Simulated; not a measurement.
## Quasiparticle gap of HfSiO4 (Hafnon)

Aim: the quasiparticle gap of HfSiO4 (Hafnon), starting from PBE.

Program: an electronic-structure code. Level of theory: PBE, then G0W0 on it, plane waves, PAW. Results are calculated unless marked as measured.

## (1) Set-up

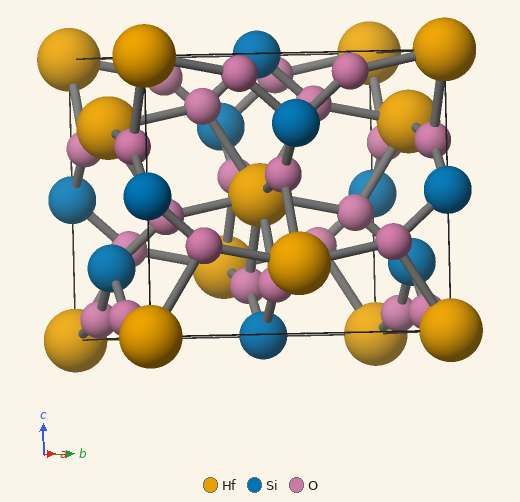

Start, viewed slightly off an axis; hafnium orange, silicon blue, oxygen pink. This picture shows the conventional cell, with its axes. Some periodic images of atoms are drawn too.

Structure file:

```cif
data_structure
_symmetry_space_group_name_H-M 'P 1'
_symmetry_Int_Tables_number 1
_cell_length_a 5.5217
_cell_length_b 5.5217
_cell_length_c 5.5217
_cell_angle_alpha 106.953
_cell_angle_beta 106.953
_cell_angle_gamma 114.635
_cell_volume 128.80
loop_
_atom_site_label
_atom_site_type_symbol
_atom_site_fract_x
_atom_site_fract_y
_atom_site_fract_z
_atom_site_occupancy
Hf1 Hf 0.75000 0.25000 0.50000 1
Hf2 Hf 0.00000 0.00000 0.00000 1
Si3 Si 0.25000 0.75000 0.50000 1
Si4 Si 0.50000 0.50000 0.00000 1
O5 O 0.13530 0.31980 0.81550 1
O6 O 0.06980 0.75430 0.68450 1
O7 O 0.50430 0.31980 0.18450 1
O8 O 0.06980 0.38530 0.31550 1
O9 O 0.61470 0.93020 0.68450 1
O10 O 0.68020 0.86470 0.18450 1
O11 O 0.24570 0.93020 0.31550 1
O12 O 0.68020 0.49570 0.81550 1
```

The cell and positions come from the Crystallography Open Database and are kept as given unless a step says otherwise. Spin-orbit coupling is left out unless a step names it.

## (2) Bands along the symmetry lines

Levels along a band path and on the mesh show where this functional puts the band edges.

This step: DFT, PBE, plane waves, PAW; PAW set soft_1.

Contents of input.yaml:

```yaml
crystal:
  lattice:
    - [-3.28625, 3.28625, 2.9816]
    - [3.28625, -3.28625, 2.9816]
    - [3.28625, 3.28625, -2.9816]
  atoms:
    - { symbol: Hf, position: [0.75, 0.25, 0.5] }
    - { symbol: Hf, position: [0.0, 0.0, 0.0] }
    - { symbol: Si, position: [0.25, 0.75, 0.5] }
    - { symbol: Si, position: [0.5, 0.5, 0.0] }
    - { symbol: O, position: [0.1353, 0.3198, 0.8155] }
    - { symbol: O, position: [0.0698, 0.7543, 0.6845] }
    - { symbol: O, position: [0.5043, 0.3198, 0.1845] }
    - { symbol: O, position: [0.0698, 0.3853, 0.3155] }
    - { symbol: O, position: [0.6147, 0.9302, 0.6845] }
    - { symbol: O, position: [0.6802, 0.8647, 0.1845] }
    - { symbol: O, position: [0.2457, 0.9302, 0.3155] }
    - { symbol: O, position: [0.6802, 0.4957, 0.8155] }
kpoints:
  mp_grid: { grid: [6, 6, 6] }
  band_path:
    path:
      - [[0.0, 0.0, 0.0], [0.0, 0.0, 0.5], [-0.5, 0.5, 0.5], [0.0, 0.0, 0.0], [0.4557963, 0.4557963, -0.4557963]]
      - [[-0.4557963, 0.5442037, 0.4557963], [-0.5, 0.5, 0.5]]
      - [[0.0, 0.0, 0.5], [0.25, 0.25, 0.25], [0.0, 0.5, 0.0], [0.0, 0.0, 0.0]]
    npoints: 10
hamiltonian:
  xc: pbe
  pseudopotentials: { kind: paw, paw: { folder: soft_1 } }
scf:
  occupations: { method: fermi_dirac, width: 0.02 }
  n_extra_bands: 8
output:
  eigenvalues: true
  forces: true
  stress: true
  write_density: true
  write_potential: true
  elf: true
  volumetric_format: npy
```

On the command line:

```
$ dft run input.yaml --threads 4 --pin off --max-ram 138240MiB --backend cuda --events-out ev --progress --plain --runs-dir out --devices 1 --max-vram 26GiB
```

Numbers of over 12 decimals in the logs are rounded to 6 here.

Output:

```text
scf.n_extra_bands = 8 over 54 filled bands (N_el = 108.0): the run solves 62 bands
GPUs: using 1 of 1 available (devices: 1).
Engine: dft, x86_64-unknown-linux-gnu
Pseudopotentials: kind: paw
Pseudopotential: Hf, paw, valence charge 26, recommended cutoff 420 eV (normal), soft_1/Hf.paw
Pseudopotential: Si, paw, valence charge 4, recommended cutoff 420 eV (normal), soft_1/Si.paw
Pseudopotential: O, paw, valence charge 6, recommended cutoff 420 eV (normal), soft_1/O.paw
Functional definition: PBE
  parameter kappa = 0.804
  parameter beta = 0.066725
  exchange = pbe_x(kappa = kappa, mu = beta*pi^2/3)
  correlation = pbe_c(beta = beta)
device memory: the entry about to start is reckoned to put 3.3 GiB on a device that reports 47.3 GiB free (of which the cap on the GPU budget leaves the run 26.0 GiB)
GPU FFT provider: cuFFT
GPU libraries: cuBLAS 13.8.2, cuFFT 12.4.0, cuSOLVER 12.3.4
Crystal: 12 atoms, lattice volume = 128.798 Å³
Basis set: ecut = 420 eV, 2513 PW (Γ), exchange–correlation on 80×80×80 points (8 copies of the dense FFT grid, shifted against one another)
Bands: 62, of which v1, the nominal top of the filled ones, is band 54 counted from 1 (53 counted from 0)
Symmetry: 16 space group operations
Space group: I41/amd (ITA 141), of the structure as read, at distance tolerance 5.1e-5 Å
k-points: 30 of 216
Non-local potential: Hf, projectors of the file, l = 0: 3, l = 1: 2, l = 2: 2, l = 3: 3
Non-local potential: Si, projectors of the file, l = 0: 2, l = 1: 2, l = 2: 1
Non-local potential: O, projectors of the file, l = 0: 2, l = 1: 2, l = 2: 1
PAW form: soft (Blöchl's): semilocal exchange-correlation on the pseudo side does not see the compensation charge
PAW one-centre angular grid: Hf, 590 points (default); XC on 64 Gauss nodes
PAW one-centre angular grid: Si, 110 points (default); XC on 64 Gauss nodes
PAW one-centre angular grid: O, 110 points (default); XC on 64 Gauss nodes
Initial density: superposition of atomic densities (chi_scale 0.1, normalization cell, long waves kept (reshape's long-wave potential 0.03 eV rms))
Initial wavefunctions: pseudopotential atomic-orbital guess
GPU buffer pool allocated for 64000 grid points (all kernels)
GPU transforms: local potential and band sums: pruned to the plane-wave sphere, on 40×40×40
Functional: x = pbe(κ = 0.804, μ = 0.219515), c = pbe(β = 0.066725)
SCF iter   1: F=—  HF=-37280.945687 eV  |F-HF|=—  |Δ(HF+E_count)|=         —  Δρ=1.11e-1  dr2=2.33e1  ethr=3.10e-3  ⟨swp⟩=6.0  Hψ=7428  notcnv=0
preconditioner: auto → Resta (q_TF=auto, 2.649 Å⁻¹)  ε∞=5.4  [insulator: Δε(μ)=3.453 eV  Ē_g=14.882 eV  σ=0.020 eV  W_gap=1.00  n_scr=42 (ndim 8)  ℏωp=31.4 eV  f_vac=0.000  D(μ)=0.00/eV (n_scr^D=0)  ε∞_Penn≈5.4]
SCF iter   2: F=—  HF=-37275.051820 eV  |F-HF|=—  |Δ(HF+E_count)|=    5.89e0  Δρ=5.20e-2  dr2=4.86e0  ethr=3.10e-3  ⟨swp⟩=3.0  Hψ=4020  notcnv=0  defer=120
SCF iter   3: F=—  HF=-37273.741101 eV  |F-HF|=—  |Δ(HF+E_count)|=    1.31e0  Δρ=2.44e-2  dr2=7.38e-1  ethr=3.10e-3  ⟨swp⟩=2.8  Hψ=3364  notcnv=0  defer=120
SCF iter   4: F=—  HF=-37273.312091 eV  |F-HF|=—  |Δ(HF+E_count)|=   4.29e-1  Δρ=1.07e-2  dr2=1.02e-1  ethr=6.84e-4  ⟨swp⟩=4.5  Hψ=4213  notcnv=0  defer=60
SCF iter   5: F=—  HF=-37273.373891 eV  |F-HF|=—  |Δ(HF+E_count)|=   6.18e-2  Δρ=3.22e-3  dr2=1.41e-2  ethr=9.40e-5  ⟨swp⟩=2.3  Hψ=3970  notcnv=0  defer=60
SCF iter   6: F=—  HF=-37273.374536 eV  |F-HF|=—  |Δ(HF+E_count)|=   6.45e-4  Δρ=1.81e-3  dr2=2.63e-3  ethr=1.31e-5  ⟨swp⟩=2.5  Hψ=3617  notcnv=0  defer=60
SCF iter   7: F=—  HF=-37273.374104 eV  |F-HF|=—  |Δ(HF+E_count)|=   4.32e-4  Δρ=6.09e-4  dr2=5.15e-4  ethr=2.43e-6  ⟨swp⟩=2.0  Hψ=3520  notcnv=0  defer=60
SCF iter   8: F=—  HF=-37273.374948 eV  |F-HF|=—  |Δ(HF+E_count)|=   8.44e-4  Δρ=9.89e-5  dr2=1.45e-5  ethr=4.76e-7  ⟨swp⟩=2.0  Hψ=3438  notcnv=0  defer=60
SCF iter   9: F=—  HF=-37273.374834 eV  |F-HF|=—  |Δ(HF+E_count)|=   1.14e-4  Δρ=4.07e-5  dr2=2.13e-6  ethr=1.34e-8  ⟨swp⟩=2.0  Hψ=3420  notcnv=0  defer=60
SCF iter  10: F=-37273.374834 eV  HF=-37273.374834 eV  |F-HF|=1.17e-8  |Δ(HF+E_count)|=   1.54e-7  Δρ=4.34e-6  dr2=2.65e-8  ethr=9.26e-11  ⟨swp⟩=16.5  Hψ=18772  notcnv=0
SCF 1 converged in 10 iterations: F = -37273.374834 eV  dr2 = 2.65e-8
  greatest PAW one-centre occupation: 0.999 electrons in one spin orbital (limit 2), on the Hf atom at site 1 (counted from 0), in its partial waves of l = 0
device memory: the entry about to start is reckoned to put 8.4 GiB on a device that reports 47.3 GiB free (of which the cap on the GPU budget leaves the run 26.0 GiB)
NSCF: frozen V_eff on 83 k-points, pencils in batches of 32, up to order 276
SCF converged after 10 iterations
Free energy (F): -37273.374834 eV
Harris-Foulkes:  -37273.374834 eV  (|F-HF|=1.17e-8)
Internal energy: -37273.374834 eV  (E = F + TS)
E sigma→0 (E₀):  -37273.374834 eV
Fermi energy:    12.151912 eV
--- Per-component energies (eV) ---
  E_band       = -274.578799
  E_kinetic    = 2265.709074
  E_local      = -18426.298825  (includes V_loc(G=0)·N_el)
  E_nonlocal   = 593.294617
  E_hartree    = 8558.107441
  E_xc         = -1223.114969
  E_vxc        = -1342.096393  (∫ρ·V_xc dr)
  E_paw        = -17729.667052  (= ΣΔE_a)
  E_vpaw       = -481.395263  (= ΣTr[D̂ρ^β])
  E_aug_tail   = 0.006530  (compensation charges beyond the density's cutoff)
  E_ewald      = -11311.411650
  E_smearing   = -0.000000  (= −TS)
  E_closure    = 0.000000  (closes the sum)
  Σ components = -37273.374834   (vs F -37273.374834, Δ=0.00e0)
--- Forces (eV/Å), atoms counted from 1 ---
  atom   1  Hf     0.00000000     0.00000000     0.00000000
  atom   2  Hf    -0.00000000     0.00000000    -0.00000000
  atom   3  Si    -0.00000000     0.00000000    -0.00000000
  atom   4  Si     0.00000000     0.00000000     0.00000000
  atom   5  O     -0.00000000    -0.27727298    -0.19913121
  atom   6  O      0.27727298    -0.00000000    -0.19913121
  atom   7  O     -0.00000000     0.27727298    -0.19913121
  atom   8  O     -0.27727298    -0.00000000    -0.19913121
  atom   9  O      0.00000000     0.27727298     0.19913121
  atom  10  O      0.27727298    -0.00000000     0.19913121
  atom  11  O      0.00000000    -0.27727298     0.19913121
  atom  12  O     -0.27727298     0.00000000     0.19913121
  max |Σ_I F_I| component: 5.65e-17 eV/Å
--- Stress (GPa, compression-positive) ---
        7.341788       0.000000       0.000000
        0.000000       7.341788      -0.000000
        0.000000      -0.000000       8.140630
  P = ⅓ Tr σ = 7.6081 GPa (76.081 kbar)
--- Band table (eV; the first three rows and the last of 30) ---
  k-point 0: bands = [... 50 lower, 8.8815, 8.8815, 8.8968, 9.4424, 15.2888, 15.5598, 15.7007, 15.7423, ... 4 higher]
  k-point 1: bands = [... 50 lower, 8.6705, 8.7622, 8.9119, 9.3267, 15.1863, 15.3293, 15.6575, 15.7204, ... 4 higher]
  k-point 2: bands = [... 50 lower, 8.5878, 8.6856, 8.8505, 9.0562, 15.0131, 15.0142, 15.7256, 15.7801, ... 4 higher]
  k-point 29: bands = [... 50 lower, 8.3619, 8.3619, 8.5819, 8.5819, 15.7489, 15.7489, 16.1382, 16.1382, ... 4 higher]
```

Wall time 8.8 s (1 × NVIDIA H100 80GB HBM3 (shared by 3 runs) with 4 threads of AMD EPYC 7R13 (Zen 3), shared host); peak memory 1 GiB.

Numbers from this step:

```yaml
pressure: 7.608 GPa
filled_bands: 54
gap: 5.453 eV
valence_top_at: k = (0.046, 0.046, -0.046)
conduction_bottom_at: k = (0.200, 0.300, 0.200)
least_direct_gap: 5.818 eV
```

Over mesh and path the gap is 5.453 eV, from k = (0.046, 0.046, -0.046) to k = (0.200, 0.300, 0.200). The least direct gap found is 5.818 eV, at k = (0.167, 0.167, 0.167). On the 6×6×6 mesh alone the same run gives 5.467 eV, so that mesh misses an edge of PBE: 5.467 − 5.453 = +0.014 eV. The pressure in this cell is 8 GPa; the cell is kept.

The electronic bands at the labelled points (eV, zero at the top of the highest nominally filled band):

```
     point  band 51  band 52  band 53  band 54  band 55  band 56  band 57  band 58
         Γ    -0.56    -0.56    -0.55     0.00     5.85     6.12     6.26     6.30
         X    -0.91    -0.91    -0.58    -0.58     5.47     5.47     6.59     6.59
         M    -1.08    -1.08    -0.86    -0.86     6.31     6.31     6.70     6.70
         Γ    -0.56    -0.56    -0.55     0.00     5.85     6.12     6.26     6.30
         Z    -1.02    -1.02    -0.81    -0.81     6.22     6.39     6.59     6.80
jump to Z0    -1.02    -1.02    -0.81    -0.81     6.22     6.39     6.59     6.80
         M    -1.08    -1.08    -0.86    -0.86     6.31     6.31     6.70     6.70
 jump to X    -0.91    -0.91    -0.58    -0.58     5.47     5.47     6.59     6.59
         P    -1.12    -1.12    -0.50    -0.50     5.47     5.47     6.81     6.81
         N    -0.93    -0.82    -0.26    -0.19     5.73     5.88     6.64     6.81
         Γ    -0.56    -0.56    -0.55     0.00     5.85     6.12     6.26     6.30
```

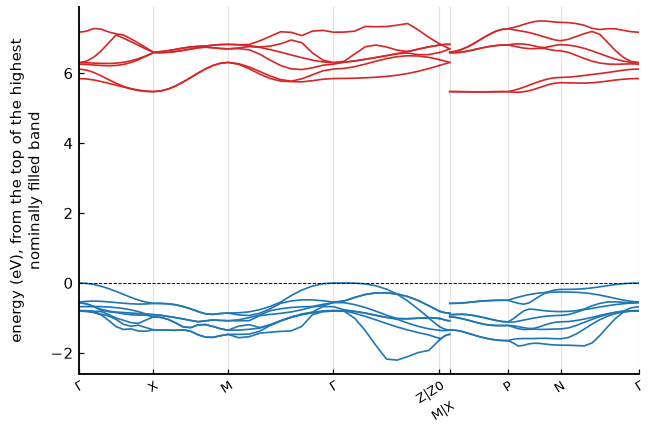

Electronic bands along the path; lines of filled and empty bands in two colours.

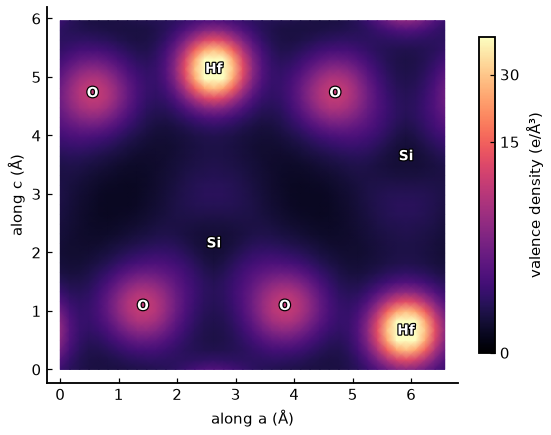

Valence density in the ac plane of the conventional cell at fractional y = 0.000, with atoms of Hf and Si and O within 0.2 Å of it. It is the smooth field of the valence electrons, not physical close to the nuclei. The map starts off the cell's origin, so that atoms lie inside it. The colour scale is stretched toward low values.

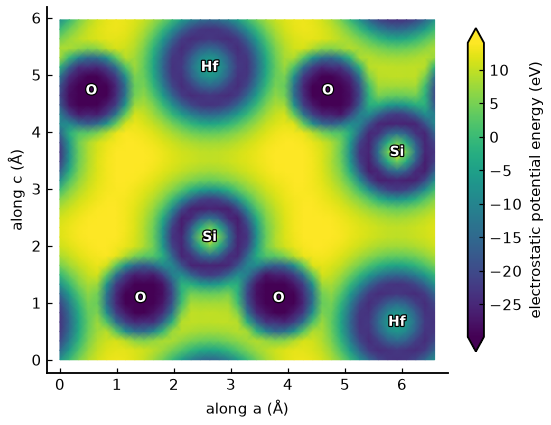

Electrostatic potential energy in the ac plane of the conventional cell at fractional y = 0.000, with atoms of Hf and Si and O within 0.2 Å of it. With pseudopotentials it is smooth inside the atoms' cores, unlike the true potential. The map starts off the cell's origin, so that atoms lie inside it.

(Continued in part 2 of 3.)

[Paths, hosts, dates, memory and timing lines, banners, echoed tables and standing remarks are left out of the program output.]

[Logs are printed without paths, hosts, clocks, repeated set-up lines and the standing remarks that a program may print on its own settings, such as how far it seeks lower states.]

[Runs of the session that timed out or met a known fault of the program may be left out.]

[Cells called generated may have been cut or substituted from an entry of the Crystallography Open Database or the Materials Project.]

[Hosts, paths, dates, database ids (printed as entryN), source tags and the programs' standing remarks are cut or masked in the printed files.]

[Where an RPA ε∞ is given, it is that of the G0W0 mesh and is not shown converged in it. Names of k-points follow the symmetry that the program found, which can be lower than the space group named. Band edges on a path are those of the sampled points; other points can move an edge, and change direct to indirect where valleys lie close.]

[Hybrid gaps are those of their k-mesh and are not shown converged in it.]
